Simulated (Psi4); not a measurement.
**HF/cc-pVTZ run of CH3N (methanimine)**

What is the vertical ionisation energy of CH3N (methanimine) at HF/cc-pVTZ? 

The results are computed with Psi4 1.11.

2 further runs of the same task are left out: 2 set aside as unsound or not needed. Runs told in other sessions of the task aren't counted.

**Measured values to compare with.**

NIST CCCBDB quotes, for the gas: dipole moment 2 D.

How close the calculation comes is told below.

## Step 1: The structure to begin with

CH3N: 5 atoms, total charge 0, spin state singlet. SMILES: `C=N`. The shape is that of a PBE0-D4/def2-TZVP optimisation.

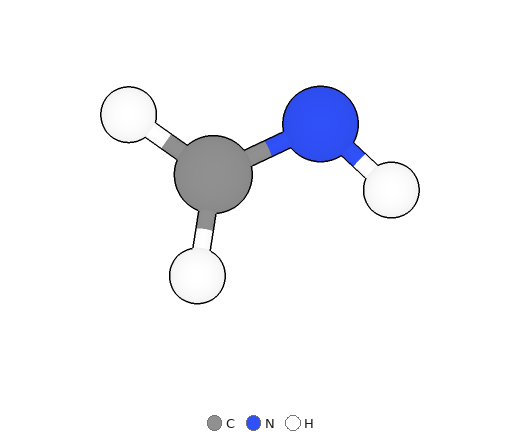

Viewed from a chosen angle; carbon grey, nitrogen blue, hydrogen white.

## Step 2: The energy at HF/cc-pVTZ

File ch3n.xyz:

```xyz
5
CH3N
C     -0.037200    -0.386500     0.038000
N      0.623200     0.654300    -0.225900
H     -1.090200    -0.400600     0.342700
H      0.457500    -1.356900    -0.036200
H      0.046700     1.489800    -0.118600
```

File run_ase.py:

```python
import numpy as np
from ase.calculators.psi4 import Psi4
from ase.io import read

mol = read('ch3n.xyz')
calc = Psi4(atoms=mol, method='hf', basis='cc-pVTZ', memory='1600MB', num_threads=1, charge=0, multiplicity=1, label='calc')
calc.psi4.set_options({'puream': True, 'e_convergence': 1e-09, 'd_convergence': 1e-08, 'scf_type': 'pk'})
mol.calc = calc

print(f'energy: {mol.get_potential_energy():.6f} eV')
```

On the command line:

```
$ python run_ase.py
```

calc.dat:

```text
[...]
  Running in c1 symmetry.
[...]
  Nuclear repulsion =   33.051917185351492
[...]
  Multiplicity = 1
[...]
  Nalpha       = 8
  Nbeta        = 8
[...]
    Number of basis functions: 102
[...]
   @RHF iter   1:   -94.00220740783581   -6.61691e-01   3.53330e-03 ADIIS/DIIS
[...]
   @RHF iter  11:   -94.06781910323929   -1.40972e-11   5.29949e-09 DIIS
[...]
    Orbital Energies [Eh]
    ---------------------
    Doubly Occupied:
       1A    -15.560335     2A    -11.281121     3A     -1.211470
       4A     -0.841170     5A     -0.684663     6A     -0.603452
       7A     -0.451586     8A     -0.428517
[...]
  @RHF Final Energy:   -94.06781910323929
   => Energetics <=
    Nuclear Repulsion Energy =             33.0519171853514919
    One-Electron Energy =                -192.1148439014563394
    Two-Electron Energy =                  64.9951076128655529
    Total Energy =                        -94.0678191032392874
[...]
 Multipole Moments:
 ------------------------------------------------------------------------------------
     Multipole            Electronic (a.u.)      Nuclear  (a.u.)        Total (a.u.)
 ------------------------------------------------------------------------------------
 L = 1.  Multiply by 2.5417464519 to convert [e a0] to [Debye]
 Dipole X            :          0.5053255           -1.2954626           -0.7901371
 Dipole Y            :          0.4520678           -0.6646495           -0.2125817
 Dipole Z            :         -0.1776413            0.4205186            0.2428773
 Magnitude           :                                                    0.8535204
[...]
```

The script printed:

```text
energy: -2559.715738 eV
```

Wall time 6.3 s (1 thread of Intel Xeon Platinum 8259CL at 2.50GHz (Skylake/Cascade Lake), shared host); peak memory 0.44 GiB.

## Step 3: The doublet cation: energy and forces at UHF/cc-pVTZ

ch3n.xyz is that of step 2.

File ch3n.py:

```python
import psi4

psi4.set_memory('1600 MB')
psi4.set_num_threads(1)
psi4.core.set_output_file('psi4.out', False)

with open('ch3n.xyz') as f:
    atoms = ''.join(f.readlines()[2:])
molecule = psi4.geometry('1 2\n' + atoms + 'symmetry c1\nno_reorient\nno_com')

psi4.set_options({
    'basis': 'cc-pVTZ',
    'reference': 'uhf',
    'puream': True,
    'e_convergence': 1e-09,
    'd_convergence': 1e-08,
    'scf_type': 'pk',
    'maxiter': 100,
})

E = psi4.gradient("hf", molecule=molecule)
print('gradient / Eh bohr^-1')
print(E.np.round(6))
for k, v in sorted(psi4.core.scalar_variables().items()):
    print(f'{k:45s} {v:18.10f}')
```

On the command line:

```
$ python ch3n.py
```

psi4.out:

```text
[...]
  Running in c1 symmetry.
[...]
  Nuclear repulsion =   33.051917185351492
[...]
  Multiplicity = 2
[...]
  Nalpha       = 8
  Nbeta        = 7
[...]
    Number of basis functions: 102
[...]
   @UHF iter   1:   -93.64792593335305   -3.07409e-01   2.34947e-03 ADIIS/DIIS
[...]
   @UHF iter  17:   -93.72711631206798   -2.28226e-11   7.17012e-09 DIIS
[...]
   @S^2 Observed:                8.737926016E-01
[...]
    Orbital Energies [Eh]
    ---------------------
    Alpha Occupied:
       1A    -15.990531     2A    -11.602298     3A     -1.613573
       4A     -1.178635     5A     -1.054111     6A     -0.981128
       7A     -0.864358     8A     -0.835473
    Alpha Virtual:
       9A     -0.152215    10A     -0.080416    11A     -0.031882
      12A      0.006646    13A      0.079227    14A      0.189793
      15A      0.209978    16A      0.216408    17A      0.244933
      18A      0.341112    19A      0.369176    20A      0.386104
      21A      0.398628    22A      0.410749    23A      0.420269
      24A      0.476924    25A      0.609358    26A      0.658938
[...]
  @UHF Final Energy:   -93.72711631206798
   => Energetics <=
    Nuclear Repulsion Energy =             33.0519171853514919
    One-Electron Energy =                -186.5658141990319336
    Two-Electron Energy =                  59.7867807016124573
    Total Energy =                        -93.7271163120679773
  UHF NO Occupations:
  HONO-2 :    6  A 1.9970436
  HONO-1 :    7  A 1.9419412
  HONO-0 :    8  A 1.0000000
  LUNO+0 :    9  A 0.0580588
  LUNO+1 :   10  A 0.0029564
[...]
 Multipole Moments:
 ------------------------------------------------------------------------------------
     Multipole            Electronic (a.u.)      Nuclear  (a.u.)        Total (a.u.)
 ------------------------------------------------------------------------------------
 L = 1.  Multiply by 2.5417464519 to convert [e a0] to [Debye]
 Dipole X            :         -6.7579810            6.7145749           -0.0434061
 Dipole Y            :         -3.5186884            3.7669801            0.2482916
 Dipole Z            :          2.1972790           -2.2022868           -0.0050078
 Magnitude           :                                                    0.2521069
[...]
  -Total Gradient:
     Atom            X                  Y                   Z
    ------   -----------------  -----------------  -----------------
       1       -0.046626580577     0.039350824836     0.010668823732
       2        0.091468996473     0.007298073787    -0.026894359551
       3       -0.008302057824    -0.014608467617     0.003425481311
       4        0.004071931199    -0.005716707322    -0.000770195719
       5       -0.040612289271    -0.026323723683     0.013570250226
[...]
```

Standard output:

```text
gradient / Eh bohr^-1
[[-0.046627  0.039351  0.010669]
 [ 0.091469  0.007298 -0.026894]
 [-0.008302 -0.014608  0.003425]
 [ 0.004072 -0.005717 -0.00077 ]
 [-0.040612 -0.026324  0.01357 ]]
CURRENT ENERGY                                    -93.7271163121
CURRENT REFERENCE ENERGY                          -93.7271163121
DD SOLVATION ENERGY                                 0.0000000000
HF KINETIC ENERGY                                  93.6211937511
HF POTENTIAL ENERGY                              -187.3483100631
HF TOTAL ENERGY                                   -93.7271163121
HF VIRIAL RATIO                                     2.0011313951
NUCLEAR REPULSION ENERGY                           33.0519171854
ONE-ELECTRON ENERGY                              -186.5658141990
PCM POLARIZATION ENERGY                             0.0000000000
PE ENERGY                                           0.0000000000
SCF ITERATION ENERGY                              -93.7271163121
SCF ITERATIONS                                     17.0000000000
SCF TOTAL ENERGY                                  -93.7271163121
TWO-ELECTRON ENERGY                                59.7867807016
```

Wall time 13 s (1 thread of Intel Xeon Platinum 8259CL at 2.50GHz (Skylake/Cascade Lake), shared host); peak memory 0.42 GiB.

## Step 4: Summary of results

Level: HF/cc-pVTZ.

| quantity | value |
| --- | --- |
| singlet CH3N: total energy | -94.06782 Eh |
| singlet CH3N: dipole moment | 2.17 D |
| singlet CH3N: HOMO energy | -11.66 eV |
| singlet CH3N: LUMO energy | 3.96 eV |
| singlet CH3N: HOMO–LUMO gap | 15.62 eV |
| doublet cation: total energy | -93.72712 Eh |
| doublet cation: HOMO energy (highest over α and β) | -21.15 eV |
| doublet cation: LUMO energy (lowest over α and β) | -7.15 eV |
| doublet cation: ⟨S²⟩ | 0.874 |
| doublet cation: largest force on an atom | 4.917 eV/Å |
| vertical ionisation energy (to the doublet cation) | 9.271 eV |

What this shows: Removing an electron at fixed nuclei costs 9.27 eV (214 kcal/mol). −ε(HOMO) before ionisation, 11.66 eV, is 2.39 eV above this ionisation energy. At HF/cc-pVTZ: The measured dipole moment is 2.00 D (NIST CCCBDB); the computed value is 0.17 D (8 %) too high. ⟨S²⟩ (doublet cation) is 0.87 where a pure doublet has 0.75: the reference is spin-contaminated.
